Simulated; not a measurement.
# Magnetic order in a calculation of FeCu₂SnSe₄

FeCu₂SnSe₄ (space group I4̄2m, No. 121). Collinear spins, PBEsol+U. Arrows show the moments; their direction in space is only a way to draw them. Other atoms are drawn small. Thin lines mark a cell that repeats in the calculation.

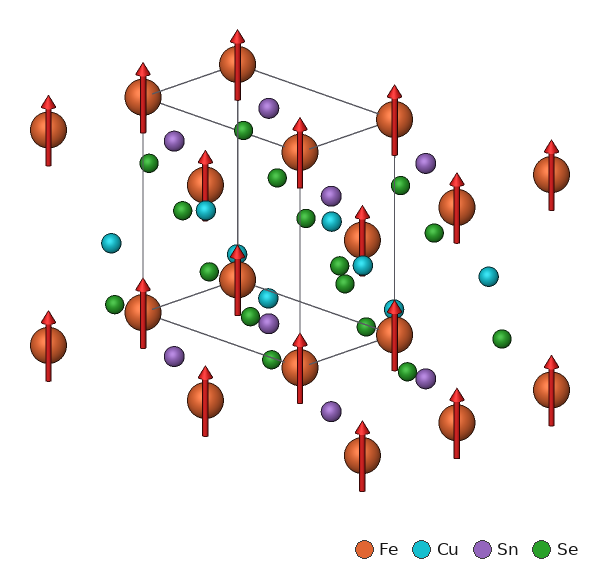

The Fe atoms carry 3.46 μB each, as the program attributes them to the atoms. The cell that ran holds one such atom, so the moments of all Fe atoms are parallel by construction. Whether this order is the lowest in energy takes runs of other orders to tell.

Run time: 4.8 min on 4 threads of Intel Xeon Platinum 8259CL at 2.50GHz (Skylake/Cascade Lake), shared host (SCF, PBEsol+U, spin-polarised, FeCu2SnSe4, 8 atoms, k-mesh 8×8×8, cutoff 420 eV).
